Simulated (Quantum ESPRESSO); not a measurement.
# Band edges under the vacuum level at 8 (110) faces of zinc-blende and diamond crystals

How deep do valence top and conduction bottom lie under the vacuum, how much does surface relaxation add, and how far is PBE from experiment?

How it was computed: Quantum ESPRESSO 7.5, PBE with GBRV files. Slabs of nine layers in a 1×1 cell, the three middle layers held; bulk edges are hung on the mean electrostatic potential of the slab's middle: IE = V(vacuum) − V(middle) − (valence top − mean potential of the bulk).

Results:

| crystal | a (Å) | IE, relaxed (eV) | EA, relaxed (eV) | IE, ideal face (eV) | buckling angle (°) | bulk gap (eV) | slab gap (eV) | IE measured (eV) |
| --- | --- | --- | --- | --- | --- | --- | --- | --- |
| BN | 3.63 | 7.09 | 2.62 | 6.37 | 18 | 4.46 | 2.49 | - |
| C | 3.57 | 6.25 | 2.11 | 6.71 | 0 | 4.14 | none | 5.85 to 6.50 |
| ZnS | 5.45 | 6.12 | 4.12 | 5.45 | 28 | 1.99 | 2.20 | 7.50 |
| SiC | 4.38 | 6.06 | 4.68 | 5.87 | 16 | 1.38 | 0.23 | 5.90 to 6.00 |
| AlP | 5.51 | 5.71 | 4.07 | 5.15 | 30 | 1.64 | 1.20 | - |
| BP | 4.55 | 5.51 | 4.25 | 5.48 | 27 | 1.26 | 0.38 | - |
| InP | 5.96 | 5.17 | 4.76 | 4.81 | 28 | 0.42 | 0.83 | - |
| Si | 5.47 | 5.00 | 4.38 | 5.11 | 0 | 0.62 | none | 5.10 to 5.35 |

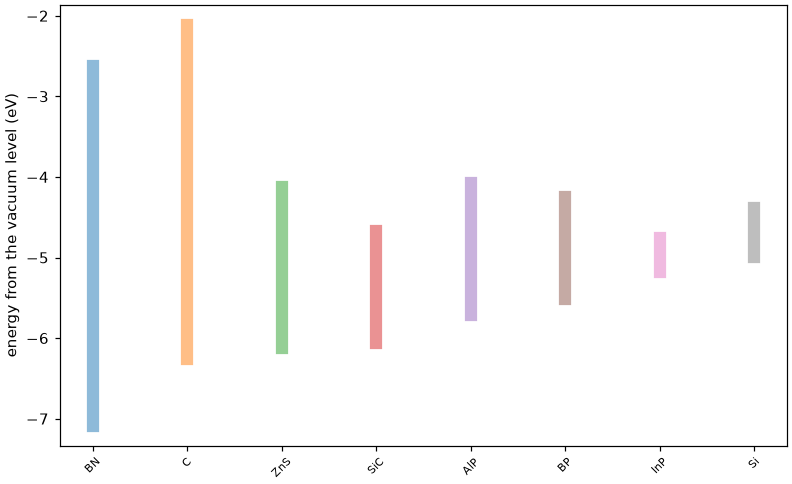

Bars span the bulk gap, from valence top to conduction bottom.

**Answer.** IE runs from 5.00 eV (Si) to 7.09 eV (BN). Relaxation changes it by −0.45 to +0.72 eV; it rises on 6 of 8 faces. Seen along the chains, the top layer of the compounds buckles by 16 to 30°. On 6 faces the slab's gap lies under the bulk's, a sign of surface states in the gap. Of 4 crystals with measured values PBE lies inside the measured range for 1, under it for 2 and over it for 1; the largest miss is −1.38 eV from the nearer end.

Caveats: Kohn-Sham levels without spin-orbit coupling; thickness was not varied; the elemental faces kept the symmetry of the ideal face, so buckling was not tried, and Si(110) and Ge(110) reconstruct in reality. Lattice constants were set near the PBE values. Measured values, on faces that may differ, as collected in “Accurate ionization potential of semiconductors from efficient density functional calculations” (2016, arxiv:1603.01428).

Measured cost of this study's runs, whether or not they are used above (PBE), on shared hosts:

| program | run | formula | atoms | k-mesh | cutoff | hardware | runs | wall time |
| --- | --- | --- | --- | --- | --- | --- | --- | --- |
| Quantum ESPRESSO's pw.x | SCF | BN; C; Si | 4 to 18 | 4×6×1 to 6×8×8 | 40 Ry | 4 MPI ranks of Arm Neoverse V1 | 9 | 1.8 s to 2 min each |
| Quantum ESPRESSO's pp.x | post-processing | BN; C; Si | 18 | – | – | 4 MPI ranks of Arm Neoverse V1 | 6 | 0.71 to 1.2 s each |
| Quantum ESPRESSO's pw.x | relaxation of atoms | BN; C; Si | 18 | 4×6×1 | 40 Ry | 4 MPI ranks of Arm Neoverse V1 | 3 | 2.7 to 23 min each |
| Quantum ESPRESSO's average.x | – | BN; C; Si | 4 to 18 | – | – | 1 thread of Arm Neoverse V1 | 6 | 0.45 to 0.6 s each |
| Quantum ESPRESSO's pw.x | bands at fixed density | BN; C; Si | 4 | – | 40 Ry | 4 MPI ranks of Arm Neoverse V1 | 3 | 1.5 to 8.2 s each |
| Quantum ESPRESSO's pw.x | SCF | ZnS | 4 to 18 | 4×6×1 to 6×8×8 | 40 Ry | 8 MPI ranks of Arm Neoverse N1 | 3 | 19 s to 4.8 min each |
| Quantum ESPRESSO's pp.x | post-processing | ZnS | 18 | – | – | 8 MPI ranks of Arm Neoverse N1 | 2 | 1.6 s each |
| Quantum ESPRESSO's pw.x | relaxation of atoms | ZnS | 18 | 4×6×1 | 40 Ry | 8 MPI ranks of Arm Neoverse N1 | 1 | 1.5 h |
| Quantum ESPRESSO's average.x | – | ZnS | 4 to 18 | – | – | 1 thread of Arm Neoverse N1 | 2 | 0.51 to 0.73 s each |
| Quantum ESPRESSO's pw.x | bands at fixed density | ZnS | 4 | – | 40 Ry | 8 MPI ranks of Arm Neoverse N1 | 1 | 17 s |
| Quantum ESPRESSO's pw.x | SCF | SiC; AlP; BP | 4 to 18 | 4×6×1 to 6×8×8 | 40 Ry | 4 MPI ranks of Arm Neoverse V2 | 9 | 3.9 to 92 s each |
| Quantum ESPRESSO's pp.x | post-processing | SiC; AlP; BP | 18 | – | – | 4 MPI ranks of Arm Neoverse V2 | 6 | 0.87 to 1.1 s each |
| Quantum ESPRESSO's pw.x | relaxation of atoms | SiC; AlP; BP | 18 | 4×6×1 | 40 Ry | 4 MPI ranks of Arm Neoverse V2 | 3 | 7.4 to 30 min each |
| Quantum ESPRESSO's average.x | – | SiC; AlP; BP | 4 to 18 | – | – | 1 thread of Arm Neoverse V2 | 6 | 0.45 to 0.56 s each |
| Quantum ESPRESSO's pw.x | bands at fixed density | SiC; AlP; BP | 4 | – | 40 Ry | 4 MPI ranks of Arm Neoverse V2 | 3 | 3.5 to 12 s each |
| Quantum ESPRESSO's pw.x | SCF | InP | 4 to 18 | 4×6×1 to 6×8×8 | 40 Ry | 4 MPI ranks of AMD EPYC 7R43 (Zen 3) | 3 | 32 s to 4.9 min each |
| Quantum ESPRESSO's pp.x | post-processing | InP | 18 | – | – | 4 MPI ranks of AMD EPYC 7R43 (Zen 3) | 2 | 3.1 to 3.8 s each |
| Quantum ESPRESSO's pw.x | relaxation of atoms | InP | 18 | 4×6×1 | 40 Ry | 4 MPI ranks of AMD EPYC 7R43 (Zen 3) | 1 | 1.8 h |
| Quantum ESPRESSO's average.x | – | InP | 4 to 18 | – | – | 1 thread of AMD EPYC 7R43 (Zen 3) | 2 | 0.97 to 1.5 s each |
| Quantum ESPRESSO's pw.x | bands at fixed density | InP | 4 | – | 40 Ry | 4 MPI ranks of AMD EPYC 7R43 (Zen 3) | 1 | 29 s |

Each time is that of one step. Some steps read the files of earlier runs, which need not all be listed here.
